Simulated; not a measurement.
# What the image correction does: H_i in AlP

An H interstitial, placed at a bond centre next to P (H_i) in AlP (F4̄3m), in a supercell of 54 atoms. The energies are r²SCAN results of an electronic-structure code. The same total energies are turned into formation energies twice: with the image charges screened by the host's static dielectric constant, and with no image correction.

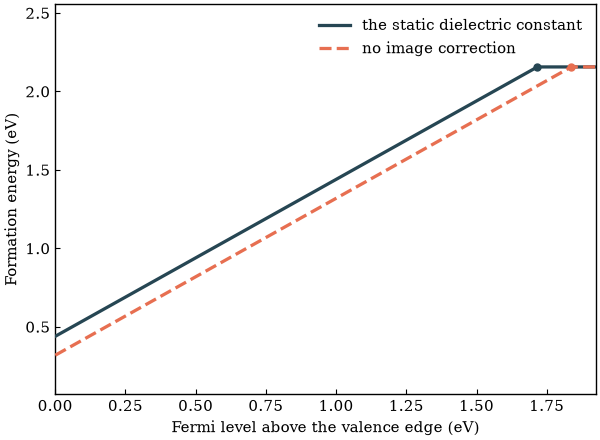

| charge state | static dielectric constant (eV) | no image correction (eV) | difference (eV) |
| --- | --- | --- | --- |
| +1 | 0.44 | 0.32 | −0.12 |
| 0 | 2.16 | 2.16 | 0.00 |
| −1 | 4.26 | 4.14 | −0.12 |

A very large dielectric constant was given, which removes the image correction; the state +1 shifts down by 0.12 eV, while the neutral one stays. ε(+1/0) moves from 1.72 to 1.84 eV above the valence edge. Energies are for the Fermi level at the valence edge, with pure elements as references.

Values given without a source come from calculations.

Measured cost of this study's runs, whether or not they are used above, all on 4 threads of Arm Neoverse V1, shared host:

| run | level | formula | atoms | charge | k-mesh | cutoff | runs | wall time |
| --- | --- | --- | --- | --- | --- | --- | --- | --- |
| relaxation of atoms | r2SCAN | Al27P27H | 55 | -1 | 2×2×2 | 500 eV | 1 | 7.9 min |
| relaxation of atoms | r2SCAN, spin-polarised | Al27P27H | 55 | 0 | 2×2×2 | 500 eV | 1 | 24 min |
| relaxation of atoms | r2SCAN | Al27P27H | 55 | +1 | 2×2×2 | 500 eV | 1 | 6.7 min |
| relaxation of atoms | r2SCAN, spin-polarised | Al27P27H | 55 | -1 | 2×2×2 | 500 eV | 1 | 16 min |
| relaxation of atoms | r2SCAN | AlP | 2 | 0 | 6×6×6 | 500 eV | 1 | 1.8 s |
| SCF, from a saved state | r2SCAN | Al27P27H | 55 | -1 | 2×2×2 | 500 eV | 1 | 48 s |
| SCF, from a saved state | r2SCAN, spin-polarised | Al27P27H | 55 | 0 | 2×2×2 | 500 eV | 3 | 3.5 min each |
| SCF and fields at the nuclei, from a saved state | r2SCAN, spin-polarised | Al27P27H | 55 | 0 | 2×2×2 | 500 eV | 1 | 95 s |
| SCF, from a saved state | r2SCAN | Al27P27H | 55 | +1 | 2×2×2 | 500 eV | 1 | 49 s |
| SCF and fields at the nuclei, from a saved state | r2SCAN, spin-polarised | Al27P27H | 55 | -1 | 2×2×2 | 500 eV | 1 | 94 s |
| SCF and bands | r2SCAN | AlP | 2 | 0 | 6×6×6 | 500 eV | 1 | 2.7 s |
| place-levels (post-processing) | r2SCAN | Al27P27H | 55 | 0 | – | – | 1 | 0.44 s |
| place-levels (post-processing) (altered settings) | r2SCAN | Al27P27H | 55 | 0 | – | – | 1 | 0.44 s |

Each time is that of one step. Some steps read the files of earlier runs, which need not all be listed here.
